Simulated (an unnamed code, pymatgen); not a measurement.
# The cell of YRh₂ by six functionals, against the measured one

YRh₂ in the cubic space group Fd3̄m; a = 7.498 Å, as measured (Zeitschrift fuer Metallkunde 64, 197 (1973)). The cell and the atoms were relaxed at zero pressure with six functionals in the unnamed code.

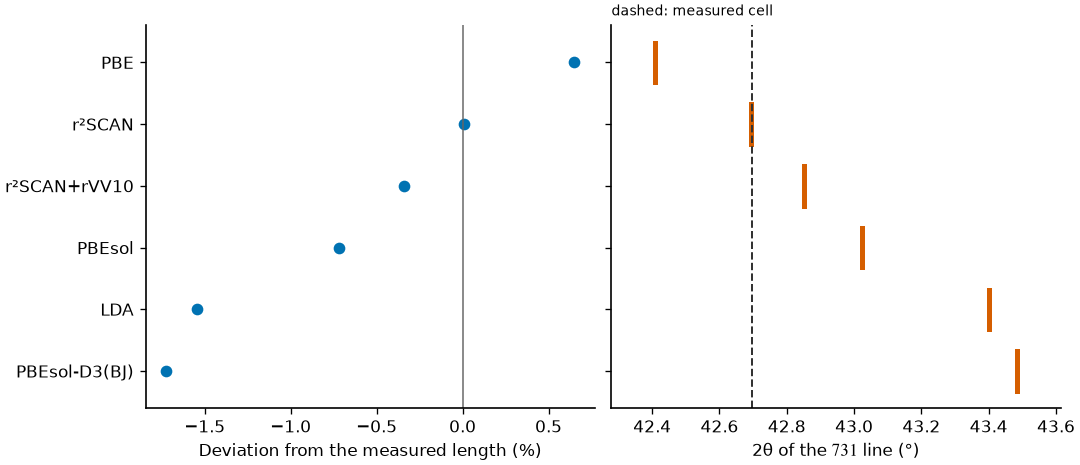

r²SCAN comes closest to the measured volume (0.0 %); PBEsol-D3(BJ) gives the smallest cell (−5.1 %) and PBE the largest (+2.0 %). LDA, PBEsol and PBE follow in their usual order: LDA binds most strongly, PBE least. The dispersion correction in PBEsol-D3(BJ) makes the cell's volume 3.0 % smaller than with PBEsol alone. In a powder pattern that matters: with Mo Kα radiation (0.7107 Å) the (731) line stands at 42.70° for the measured cell and between 42.41° and 43.48° for the computed ones, a smaller cell giving the larger angle. The computed cells leave out thermal expansion and zero-point motion, which usually make a real cell slightly larger; the temperature of the measurement isn't recorded.

| functional | a (Å) | volume (%) |
| --- | --- | --- |
| measured | 7.498 |  |
| PBEsol-D3(BJ) | 7.369 | −5.1 |
| LDA | 7.382 | −4.6 |
| PBEsol | 7.444 | −2.1 |
| r²SCAN+rVV10 | 7.472 | −1.0 |
| r²SCAN | 7.499 | +0.0 |
| PBE | 7.547 | +2.0 |

Wall times of the underlying runs (YRh2), all on 4 threads of Arm Neoverse V1, shared host:

| program | run | level | atoms | k-mesh | cutoff | wall time |
| --- | --- | --- | --- | --- | --- | --- |
| pymatgen | X-ray powder pattern | – | – | – | – | 1.8 s |
| unnamed code | cell relaxation | PBEsol | 6 | 8×8×8 | 420 eV | 13 s |
| unnamed code | cell relaxation | PBE | 6 | 8×8×8 | 420 eV | 11 s |
| unnamed code | cell relaxation | LDA | 6 | 8×8×8 | 420 eV | 14 s |
| unnamed code | cell relaxation | r2SCAN | 6 | 8×8×8 | 500 eV | 19 s |
| unnamed code | cell relaxation | r2SCAN+rVV10 | 6 | 8×8×8 | 500 eV | 27 s |
| unnamed code | cell relaxation | PBEsol-D3(BJ) | 6 | 8×8×8 | 420 eV | 14 s |
